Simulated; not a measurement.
# Monolayer Al2ZnS4: surface electronic structure, part 2 of 3

Wanted: the bands by layer, the work function or ionisation potential, and valence spectra of monolayer Al2ZnS4.

DFT, PBEsol, plane-wave PAW, default files, scalar-relativistic.

So far, work function, upper face (eV): step 3 (relaxation) 3.33.

### Step 4. Bands by layer

The main run: bands along the zone's path, the projected DOS and the planar potential.

The input, input.yaml:

```yaml
crystal:
  lattice:
    - [3.684873572, 0.0, 0.0]
    - [-1.842436786, 3.191194123, 0.0]
    - [0.0, 0.0, 23.9971466328]
  atoms:
    - { symbol: S, position: [0.0, 0.0, 0.6847307909] }
    - { symbol: Al, position: [0.6666666667, 0.3333333333, 0.6467308386] }
    - { symbol: S, position: [0.6666666667, 0.3333333333, 0.5550948259] }
    - { symbol: Al, position: [0.3333333333, 0.6666666667, 0.4967847335] }
    - { symbol: S, position: [0.0, 0.0, 0.4513760484] }
    - { symbol: Zn, position: [0.0, 0.0, 0.3447139876] }
    - { symbol: S, position: [0.6666666667, 0.3333333333, 0.319322757] }
kpoints:
  mp_grid: { grid: [12, 12, 1] }
scf:
  occupations: { method: fermi_dirac, width: 0.02 }
  n_extra_bands: 8
hamiltonian:
  xc: pbesol
  pseudopotentials: { kind: paw }
output:
  forces: true
  write_potential: true
  volumetric_format: []
  efg: { contact_densities: true }
  dos:
    projected: true
    de: 0.05
    e_range: [-30, 12]
    method: { smearing: { sigma: 0.12, scheme: gaussian } }
  eigenstates:
    kpoints:
      - [0.33333333, 0.33333333, 0.0]
      - [0.31666667, 0.31666667, 0.0]
      - [0.3, 0.3, 0.0]
      - [0.28333333, 0.28333333, 0.0]
      - [0.26666667, 0.26666667, 0.0]
      - [0.25, 0.25, 0.0]
      # [... 40 more points ...]
      - [0.36666667, 0.26666667, 0.0]
      - [0.35, 0.3, 0.0]
    e_range: [-8.0, 6.0]
    unfold:
      supercell_matrix: [[1, 0, 0], [0, 1, 0], [0, 0, 1]]
      layers:
        axis: 3
        edges: [0.145851, 0.396471, 0.458033, 0.541967, 0.603529, 0.854149]
efield:
  axis: 3
  dipole_correction: true
```

Started as:

```sh
$ dft run input.yaml --threads 2 --pin off --max-ram 4096MiB --backend cpu --events-out ev --progress --plain --runs-dir out
```

Numbers of over 12 decimals in the logs are rounded to 6 here.

Log:

```text
[...]
Crystal: 7 atoms, lattice volume = 282.186 Å³
Basis set: ecut = 420 eV, 5517 PW (Γ), exchange–correlation on 50×50×324 points (8 copies of the dense FFT grid, shifted against one another)
Bands: 29, of which v1, the nominal top of the filled ones, is band 21 counted from 1 (20 counted from 0)
Symmetry: 6 space group operations
[...]
k-points: 19 of 144 (time reversal used)
[...]
SCF iter   1: F=—  HF=-7875.861971 eV  |F-HF|=—  |Δ(HF+E_count)|=         —  Δρ=3.60e-3  dr2=9.69e-1  ethr=1.77e-3  p=0.161 e·Å  D=1.03e-1 V/Å  ΔV_dip=-2.47 eV  dr2_dipole=5.33e-1  V_vac-E_F(+/−)=3.72/6.20 eV  ⟨swp⟩=10.5  Hψ=3689  notcnv=0  defer=4
[...]
SCF iter  15: F=-7875.744472 eV  HF=-7875.744472 eV  |F-HF|=1.62e-8  |Δ(HF+E_count)|=  7.79e-10  Δρ=6.39e-7  dr2=1.24e-8  ethr=2.38e-10  p=0.219 e·Å  D=1.40e-1 V/Å  ΔV_dip=-3.37 eV  dr2_dipole=6.29e-9  V_vac-E_F(+/−)=3.22/6.59 eV  ⟨swp⟩=21.2  Hψ=4618  notcnv=0
SCF 1 converged in 15 iterations: F = -7875.744472 eV  dr2 = 1.24e-8
[...]
efield: sawtooth ramp at fractional position 0.9520 (kept from the solve that this one continues, or follows in the run), width 0.1000; the density the first Hamiltonian is built on has a dipole p = 0.219 e·Å; the dipole correction subtracts the counter field D = 1.40e-1 V/Å, which shifts the + side's vacuum level by -3.37 eV against the − side's; the planar-averaged density in the ramp window peaks in size at 4.2e-6 e/Å³
SCF converged after 15 iterations
Free energy (F): -7875.744472 eV
[...]
Internal energy: -7875.742777 eV  (E = F + TS)
E sigma→0 (E₀):  -7875.743625 eV
Entropy (-TS):   -0.001695 eV (-0.242 meV/atom)
Fermi energy:    0.832149 eV
Dipole field:    D = 0.140361 V/Å  (p = 0.218888 e·Å, saw-weighted, corrected)
Work function:   Φ+ = 3.2236 eV   Φ− = 6.5919 eV
[...]
--- Forces (eV/Å), atoms counted from 1 ---
  atom   1  S      0.00000000     0.00000000     0.09097857
  atom   2  Al    -0.00000000    -0.00000000     0.01335408
  atom   3  S      0.00000000     0.00000000     0.06057587
  atom   4  Al     0.00000000     0.00000000    -0.03498981
  atom   5  S      0.00000000    -0.00000000     0.00285991
  atom   6  Zn     0.00000000     0.00000000    -0.09245495
  atom   7  S      0.00000000    -0.00000000    -0.04032820
  max |Σ_I F_I| component: 4.53e-6 eV/Å
--- PAW observables at the nuclei: V_zz in 10²¹ V/m², potentials from the cell's mean, atoms counted from 1 ---
  atom   1  S  V_zz =    -8.086855   η = 0.0000   by run symmetry: allowed
            electrostatic potential = -1624.162545 V   contact ρ = 19699.235314 e/Å³
  atom   2  Al V_zz =    -1.827977   η = 0.0000   by run symmetry: allowed
            electrostatic potential = -1218.780097 V   contact ρ = 10041.804721 e/Å³
  atom   3  S  V_zz =    +4.656565   η = 0.0000   by run symmetry: allowed
            electrostatic potential = -1625.072592 V   contact ρ = 19699.376786 e/Å³
  atom   4  Al V_zz =    +1.366712   η = 0.0000   by run symmetry: allowed
            electrostatic potential = -1218.913668 V   contact ρ = 10040.329193 e/Å³
  atom   5  S  V_zz =    -4.851182   η = 0.0000   by run symmetry: allowed
            electrostatic potential = -1625.583131 V   contact ρ = 19700.201657 e/Å³
  atom   6  Zn V_zz =    +9.676283   η = 0.0000   by run symmetry: allowed
            electrostatic potential = -3935.585027 V   contact ρ = 166274.058945 e/Å³
  atom   7  S  V_zz =    -7.347036   η = 0.0000   by run symmetry: allowed
            electrostatic potential = -1627.485887 V   contact ρ = 19699.186569 e/Å³
--- Band table (eV; the first three rows and the last of 19) ---
  k-point 0: bands = [... 17 lower, -1.9073, -0.4324, 0.9326, 0.9968, 0.9968, 2.2654, 2.6720, 3.3881, ... 4 higher]
  k-point 1: bands = [... 17 lower, -1.8450, -0.3576, 0.5239, 0.8701, 1.2912, 2.5433, 2.9416, 3.2077, ... 4 higher]
  k-point 2: bands = [... 17 lower, -1.8153, -0.4655, -0.2404, 0.5491, 1.7595, 2.5518, 2.9841, 3.8293, ... 4 higher]
  k-point 18: bands = [... 17 lower, -3.1854, -2.3170, -1.7437, 0.1790, 1.6082, 3.0283, 4.0156, 4.1345, ... 4 higher]
```

It took 30 s on 2 threads of Arm Neoverse V2, shared host; peak memory 0.62 GiB; 58 s of CPU time.

This step gave:

* free energy: -7875.7445 eV
* energy at zero smearing: -7875.7436 eV
* smearing term TS: 0.001695 eV
* Fermi energy: 0.8321 eV
* zero of energy: Fermi level
* share of occupied states in no projected shell: 0.0107 of the occupied states in the window
* DOS at the Fermi level: 0.9046 states/eV/cell
* work function, upper face: 3.223 eV
* work function, lower face: 6.593 eV

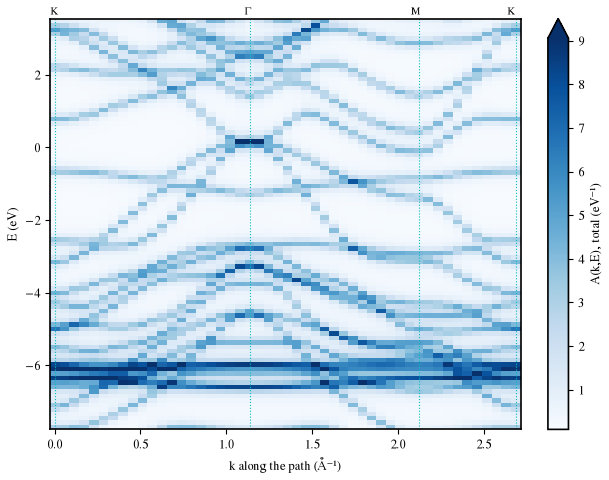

A(k,E), total over k along the path and E. Zero: Fermi level.

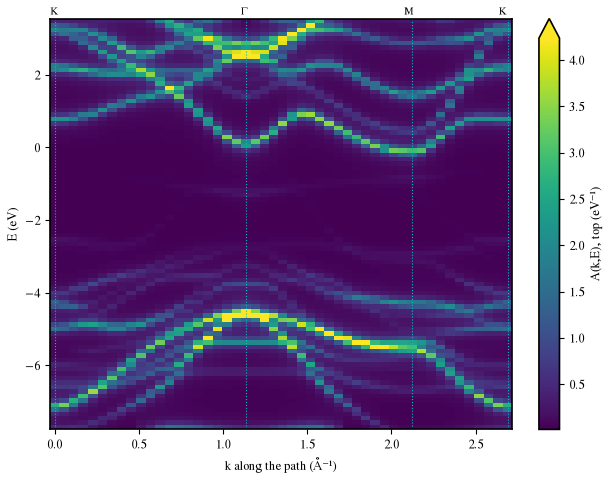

A(k,E), top over k along the path and E. Zero: Fermi level.

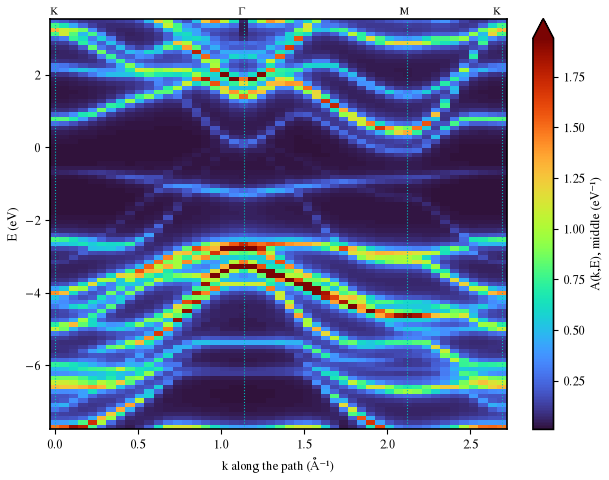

A(k,E), middle over k along the path and E. Zero: Fermi level.

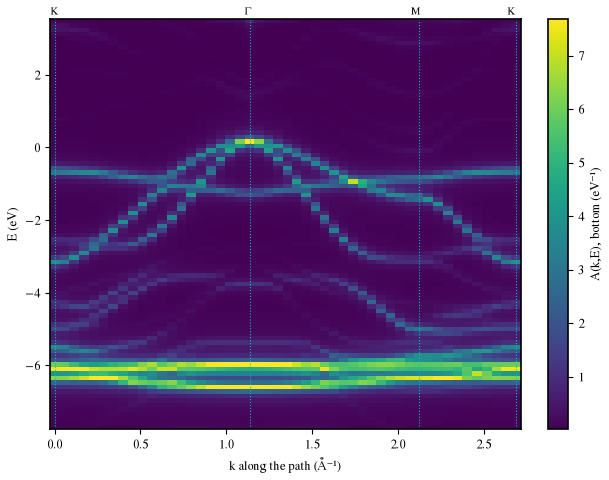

A(k,E), bottom over k along the path and E. Zero: Fermi level.

Peaks of A(k,E) at the labelled points: for each region the eleven nearest the zero at most, each over 6 % of that point's highest, and the highest may be left out; weight and spread sum the levels within three half widths or 0.3 eV, so near peaks share levels. Peaks of the spectral function, the first 40 of 100 rows:

| point | weight on | E (eV) | A (1/eV) | weight near the peak | rms spread of levels (eV) |
| --- | --- | --- | --- | --- | --- |
| K | total | -4.3 | 4.425 | 2 | 0.146 |
| K | total | -4.02 | 4.414 | 2 | 0.146 |
| K | total | -3.14 | 4.106 | 1 | 0 |
| K | total | -2.58 | 4.106 | 1 | 0 |
| K | total | -0.66 | 3.998 | 1 | 0 |
| K | total | 0.78 | 4.021 | 1 | 0 |
| K | total | 2.2 | 4.056 | 1 | 0 |
| K | total | 3.2 | 5.416 | 2 | 0.059 |
| K | total | 3.28 | 5.406 | 2 | 0.059 |
| K | top | -6 | 0.427 | 0.109 | 0.043 |
| K | top | -4.96 | 1.884 | 0.464 | 0.003 |
| K | top | -4.32 | 1.832 | 0.45 | 0 |
| K | top | -4.02 | 0.652 | 0.577 | 0.121 |
| K | top | 0.78 | 2.123 | 0.53 | 0 |
| K | top | 2.2 | 2.868 | 0.714 | 0 |
| K | top | 3.3 | 2.051 | 0.717 | 0.059 |
| K | middle | -4.96 | 1.371 | 0.341 | 0.003 |
| K | middle | -4.3 | 0.463 | 0.432 | 0.116 |
| K | middle | -4.02 | 1.424 | 0.432 | 0.116 |
| K | middle | -3.14 | 0.111 | 0.018 | 0 |
| K | middle | -2.58 | 0.977 | 0.243 | 0 |
| K | middle | 0.78 | 0.799 | 0.2 | 0 |
| K | middle | 2.2 | 0.47 | 0.114 | 0 |
| K | middle | 3.2 | 1.385 | 0.508 | 0.059 |
| K | middle | 3.28 | 1.336 | 0.508 | 0.059 |
| K | bottom | -6.34 | 6.331 | 3.554 | 0.148 |
| K | bottom | -6.06 | 8.675 | 3.37 | 0.126 |
| K | bottom | -5.52 | 4.249 | 0.987 | 0 |
| K | bottom | -4.96 | 2.002 | 0.458 | 0.002 |
| K | bottom | -4.32 | 1.478 | 0.35 | 0 |
| K | bottom | -3.14 | 3.805 | 0.956 | 0 |
| K | bottom | -2.58 | 1.11 | 0.255 | 0 |
| K | bottom | -0.66 | 3.812 | 0.962 | 0 |
| Γ | total | -4.56 | 8.071 | 2 | 0 |
| Γ | total | -3.76 | 4.334 | 1 | 0 |
| Γ | total | -3.24 | 8.316 | 2 | 0 |
| Γ | total | -2.74 | 8.238 | 2 | 0 |
| Γ | total | -1.26 | 4.069 | 1 | 0 |
| Γ | total | 0.16 | 10.56 | 3 | 0.03 |
| Γ | total | 1.44 | 4.222 | 1 | 0 |

The DOS has structure finer than the step of the table below, so its rows give means over 1 eV, whole bins alone (the curve runs from -17.9 to 3.27 eV). Peaks (eV: height): total -13.5: 5.94, -6.4: 15.5, -6.0: 17.8, -2.8: 6.02; S 3p -6.5: 4.37, -4.9: 4.39, -2.8: 5.42, -0.8: 4.60; Zn 3d -6.0: 14.5; Al 3p -6.5: 1.08, 0.8: 1.19, 2.2: 1.23, 3.0: 2.21; S 3s -15.0: 2.82, -14.3: 2.07, -13.5: 4.77, -11.7: 3.09.

* holds the states left over by the projection beside any projected weight of its own. DOS against E, zero at the Fermi level; means over each step; 7 of 8 lines; values in states/eV/cell:

```
E (eV)   total     S 3p    Zn 3d    Al 3p    S 3s    Al 3s   Zn 4p*
   -17       0        0        0        0  1.1e-5   5.2e-6        0
   -16   0.693   0.0125   2.0e-5   0.0990   0.446    0.133        0
   -15    2.46   0.0347   3.3e-4    0.521    1.71    0.188        0
   -14    2.20   0.0226  0.00227    0.422    1.66   0.0736        0
   -13   0.757  0.00692  0.00432   0.0929   0.598   0.0173        0
   -12    1.86   0.0201   0.0988  0.00165    1.55  0.00124  0.00528
   -11  0.0193   1.6e-4  0.00138   1.4e-5  0.0174        0   9.7e-5
   -10       0        0        0        0       0        0        0
    -9   0.561    0.340   1.7e-4   0.0435  0.0108    0.161  0.00539
    -8    2.27     1.37   0.0204    0.150   0.125    0.581   0.0160
    -7    3.07     1.30     1.20    0.305  0.0637    0.158   0.0176
    -6    11.5     2.74     7.72    0.597   0.154    0.137   0.0455
    -5    4.56     3.24    0.362    0.567   0.125   0.0802   0.0499
    -4    3.94     3.13    0.145    0.298   0.121   0.0317   0.0603
    -3    3.69     3.27    0.115    0.126  0.0502   0.0196   0.0839
    -2    1.09    0.884   0.0940  0.00564  0.0215  0.00468   0.0496
    -1    2.95     2.55    0.166   0.0333  0.0513   0.0195   0.0906
     0    1.03    0.426   0.0409    0.255  0.0740    0.123    0.109
     1    2.24    0.482  0.00156    0.618   0.130    0.612    0.399
     2    2.95    0.685  0.00152    0.693   0.223    0.826    0.518
```

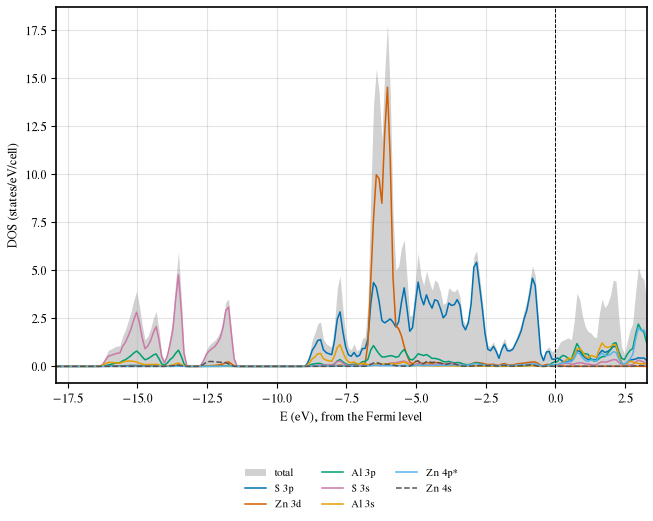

DOS, plotted against E.

This run's widths, added to any smearing of the DOS itself: Gaussian 0.1 eV, Lorentzian 0.1 eV plus 0.03 an eV of depth. The intensity by binding energy, zero at the Fermi level; values in % of the maximum within 13 eV:

```
binding energy (eV)  150 eV  400 eV  1486.7 eV  9251.7 eV
                  0    1.14    1.10       1.68       4.63
                  2    2.64    2.69       3.80       8.18
                  4    11.5    9.55       12.7       29.2
                  6    95.5    95.2       95.4       83.5
                  8    6.94    5.73       8.33       24.4
                 10   0.673   0.645       1.07       4.67
                 12    2.57    3.56       11.8       91.6
                 14    3.41    3.86       12.2       83.2
                 16    2.61    2.49       6.82       41.8
```

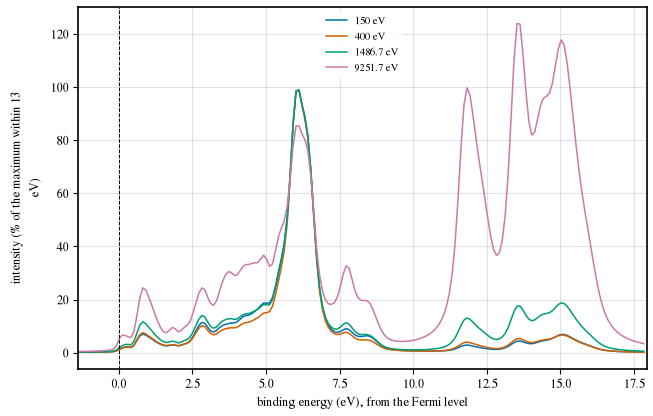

Intensity against binding energy.

Maxima picked by a test of local sharpness, so broad peaks and shoulders can be missing; peaks within 0.45 eV of a curve's cut are left out. Valence peaks, by row:

```csv
photon energy (eV),binding energy (eV),height (% of the maximum within 13 eV),main shell,its share (%)
150,15.05,6.919,S 3s,87.34
150,13.6,4.403,S 3s,85.83
150,7.75,9.061,S 3p,60
150,6.05,100,Zn 3d,90.39
150,2.85,11.55,S 3p,80
150,0.85,7.025,S 3p,64.85
400,15.05,6.698,S 3s,90.19
400,13.6,5.337,S 3s,90.21
400,7.7,7.726,S 3p,50.6
400,6.05,100,Zn 3d,93
400,2.85,10.3,S 3p,76.92
400,0.85,7.533,S 3p,65.63
1487,15.05,18.82,S 3s,94.37
1487,13.55,17.77,S 3s,95.52
1487,11.85,13.07,S 3s,87.26
1487,7.75,11.32,S 3p,44.55
1487,6.05,100,Zn 3d,90.02
1487,2.85,14.13,S 3p,79.75
1487,1.85,4.398,S 3p,57.26
1487,0.85,11.65,S 3p,71.64
9252,15.05,117.9,S 3s,96.58
9252,13.55,125.7,S 3s,97.25
9252,11.85,100,S 3s,92.7
9252,7.75,33.03,Al 3s,36.78
9252,6.05,86.22,Zn 3d,67.55
9252,4.95,36.76,S 3p,39.92
9252,3.75,30.61,S 3p,43.23
9252,2.85,24.62,S 3p,70.57
9252,1.85,9.665,S 3p,43.93
9252,0.85,24.7,S 3p,57.88
9252,0.15,6.621,S 3s,39.2
```

The planar mean, electrostatic potential oscillates, so the rows of the table below give means over windows of 2.5 Å about each position, cut where the curve ends. Its maxima inside the range that stand out by 2 % of the span (Å: eV): 2.8: 6.59, 9.5: 3.45, 12.1: -4.91, 14.4: 0.347. Its minima: 8.0: -10.9, 11.3: -8.49, 13.0: -6.64, 16.1: -11.2.

From the Fermi level. Table of planar mean, electrostatic potential by z; means over each step:

```csv
z (Å),"planar mean, electrostatic potential (eV)"
0.0,5.72
2.5,6.59
5.0,6.52
7.5,-3.27
10.0,-1.44
12.5,-5.90
15.0,-4.66
17.5,-1.03
20.0,3.22
22.5,3.45
```

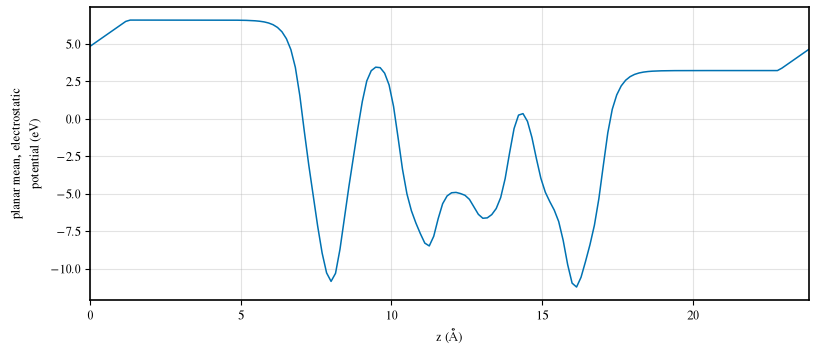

Planar mean, electrostatic potential, plotted against z.

The intensity has structure finer than the step of the table below, so its rows give means over 2 eV, whole bins alone (the curve runs from -17.9 to 1.38 eV). Peaks (eV: height): S K-beta -4.5: 100.0, -1.0: 64.3; S K-beta, E along x -3.1: 98.8; S K-beta, E along y -3.1: 98.8; S K-beta, E along z -4.2: 106, -0.9: 114; S L2,3 -13.7: 100.0, -11.9: 81.2.

Shapes are the site's partial DOS without matrix elements, which overweights lines from ligand s bands. The intensity by emission energy less the core level's binding energy, zero at the Fermi level; means over each step; 7 of 11 lines; values in % of the unpolarised maximum:

```
emission energy less the core level's binding energy (eV)  S K-beta  S K-beta, E along x  S K-beta, E along y  S K-beta, E along z  S L2,3  Al K-beta  Al K-beta, E along x
                                                      -16      1.10                0.960                0.960                 1.37    45.9       33.8                  39.4
                                                      -14      1.63                 1.48                 1.48                 1.93    91.6       58.1                  55.8
                                                      -12      2.23                 2.17                 2.17                 2.37    58.7       10.3                  9.42
                                                      -10      6.76                 7.29                 7.29                 5.72    5.77       6.12                  6.26
                                                       -8      36.3                 37.9                 37.9                 33.1    6.49       31.2                  30.4
                                                       -6      79.9                 82.8                 82.8                 74.1    9.54       92.4                  92.2
                                                       -4      97.4                 96.6                 96.6                 99.0    7.34       60.2                  56.2
                                                       -2      64.6                 63.3                 63.3                 67.3    2.85       12.2                  13.2
                                                        0      29.9                 19.6                 19.6                 50.4    1.60       6.79                  7.29
```

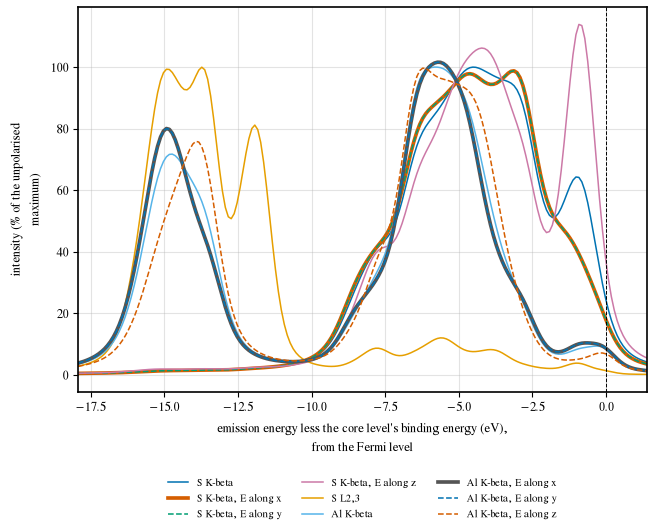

Intensity, plotted against emission energy less the core level's binding energy.

Window up to 3.3 eV. Shell moments, by row:

```csv
element,shell,occupied states an atom,centre of occupied part (eV),rms width of occupied part (eV),centre up to the window's top (eV),rms width up to the window's top (eV)
S,3s,1.68,-12.84,3.047,-11.71,4.894
S,3p,4.798,-4.335,2.251,-3.866,2.708
Al,3s,0.8092,-9.153,3.782,-3.673,5.994
Al,3p,1.651,-8.555,4.553,-3.792,6.302
Zn,4s,0.7515,-6.927,3.929,-6.609,4.232
Zn,3d,9.954,-5.993,1.164,-5.983,1.19
Zn,4p*,0.4497,-3.464,2.34,1.23,2.553
```

Recipe: projected DOS times atomic cross section and asymmetry factor (unpolarised light, 45° from the beam), occupied states only, Fermi edge at 77 K, a Lorentzian width of 0.1 eV growing by 0.03 eV per eV of binding energy, and a resolution of 0.1 eV. Each atom is damped by exp[−depth/(λ cos θ)], θ = 30° from the normal, λ from the universal curve. Curves are cut 10 eV under the photon energy, above any shell that the free atom's threshold puts out of reach, or at the lower edge of the window: 17.9 eV at 150 eV, 17.9 eV at 400 eV, 17.9 eV at 1486.7 eV and 17.9 eV at 9251.7 eV. A star in tables and legends marks shells that hold the states left over by the projection (1.1 % of the filled ones), a stand-in for orbitals that the files don't project on. Matrix elements of the solid and inelastic losses aren't modelled, nor non-dipole terms, which matter above 3 keV.

Share of each shell in the spectrum's area (%), by photon energy:

```csv
shell,150 eV,400 eV,1486.7 eV,9251.7 eV
S 3s,9.4,11.4,28.0,67.5
S 3p,30.7,24.6,23.9,12.2
Al 3s,1.2,1.3,2.6,4.8
Al 3p,1.7,1.0,0.7,0.3
Zn 4s,0.1,0.2,1.0,5.4
Zn 3d,56.9,61.4,43.6,9.7
```

[end of part 2 of 3]

[Logs are printed without paths, hosts, clocks, repeated set-up lines and the standing remarks that a program may print on its own settings, such as how far it seeks lower states.]

[Hosts, paths, dates, database ids (printed as entryN), source tags and the programs' standing remarks are cut or masked in the printed files.]

[Maps of the electrostatic potential energy from the program leave out the sawtooth potential of an applied field or a dipole correction, so their vacuum need not be flat; work functions include it.]
